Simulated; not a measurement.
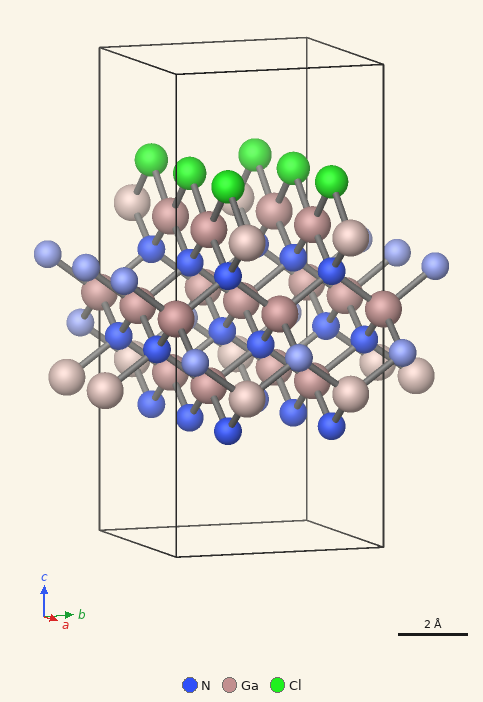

The input geometry (ball-and-stick view of the 2 × 2 repeat of the cell, with the vacuum cut short, seen slightly off an axis; neighbours outside the cell are drawn fainter). An atom can appear more than once, as a periodic image.

Geometry relaxation, with input and output: Ga₃N₃Cl (part 1 of 4)

The run: geometry relaxation of Ga₃N₃Cl (slab, 7 atoms in the cell). Method and program: DFT PBE, scalar-relativistic, plane waves, PAW, PAW set soft_1, spin-polarised.

The structure derives from a Materials Project entry. The input holds or restrains some coordinates. Forces given for the steps count only the free coordinates. Figures and captions count atoms from 1; the log counts them from 0 in places.

### Input file
```yaml
crystal:
  lattice:
    - [3.2165072826, 0.0, 0.0]
    - [0.0, 3.2165072826, 0.0]
    - [0.0, 0.0, 21.2198072989]
  atoms:
    - { symbol: "N", position: [0.0, 0.5, 0.1885031256] }
    - { symbol: Ga, position: [0.5, 0.5, 0.2420948967] }
    - { symbol: "N", position: [0.5, 0.0, 0.2956866679] }
    - { symbol: Ga, position: [0.0, 0.0, 0.3470972838] }
    - { symbol: "N", position: [0.0, 0.5, 0.4029970651] }
    - { symbol: Ga, position: [0.5, 0.5, 0.458053514] }
    - { symbol: Cl, position: [1.0, 0.5, 0.5265471652], spin: 1.0 }
basis:
  ecutwfc: 420
kpoints:
  mp_grid: { grid: [8, 8, 1] }
hamiltonian:
  xc: pbe
  pseudopotentials: { kind: paw, paw: { folder: soft_1 } }
scf:
  occupations: { method: gaussian, width: 0.05 }
output:
  forces: true
  eigenvalues: true
  populations: true
  write_density: true
  write_potential: true
  elf: true
  volumetric_format: npy
magnetization:
  spin_polarized: true
relax:
  adjacent_minimum: "off"
  f_tol: 0.025
  max_steps: 16
  constraints: [{ sites: [0, 1, 2, 3, 4, 5] }, { sites: [6], fix: xy }]
efield:
  axis: 3
  dipole_correction: true
  ramp_width: 0.04
```

Machine: 2 threads of Arm Neoverse N1, 98 GiB of memory available, shared host.

Command:
```bash
dft run input.yaml --threads 2 --pin off --max-ram 6144MiB --backend cpu --events-out ev --progress --plain --runs-dir out
```

### What the program printed
```
Engine: dft, aarch64-unknown-linux-gnu
Pseudopotentials: kind: paw
Pseudopotential: N, paw, valence charge 5, recommended cutoff 420 eV (normal), [file]
Pseudopotential: Ga, paw, valence charge 13, recommended cutoff 420 eV (normal), [file]
Pseudopotential: Cl, paw, valence charge 7, recommended cutoff 420 eV (normal), [file]
Functional definition: PBE
  parameter kappa = 0.804
  parameter beta = 0.06672455060314922
  exchange = pbe_x(kappa = kappa, mu = beta*pi^2/3)
  correlation = pbe_c(beta = beta)
Crystal: 7 atoms, lattice volume = 219.538 Å³
Basis set: ecut = 420 eV, 4303 PW (Γ), exchange–correlation on 48×48×288 points (8 copies of the dense FFT grid, shifted against one another)
Bands: 38, of which v1, the nominal top of the filled ones, is band 31 counted from 1 (30 counted from 0)
Symmetry: 4 space group operations
k-points: 25 of 64
Non-local potential: N, projectors of the file, l = 0: 2, l = 1: 2, l = 2: 1
Non-local potential: Ga, projectors of the file, l = 0: 2, l = 1: 2, l = 2: 3, l = 3: 1
Non-local potential: Cl, projectors of the file, l = 0: 2, l = 1: 2, l = 2: 1
PAW form: soft (Blöchl's): semilocal exchange-correlation on the pseudo side does not see the compensation charge
PAW one-centre angular grid: N, 110 points (default); XC on 64 Gauss nodes
PAW one-centre angular grid: Ga, 590 points (default); XC on 64 Gauss nodes
PAW one-centre angular grid: Cl, 110 points (default); XC on 64 Gauss nodes
Initial density: superposition of atomic densities (neutral atoms: chi_scale 0, normalization atom)
Starting moments: Σ|m| = 1 μB on 1 of 7 sites
Initial wavefunctions: pseudopotential atomic-orbital guess
Functional: x = pbe(κ = 0.804, μ = 0.2195149727645171), c = pbe(β = 0.06672455060314922)
```
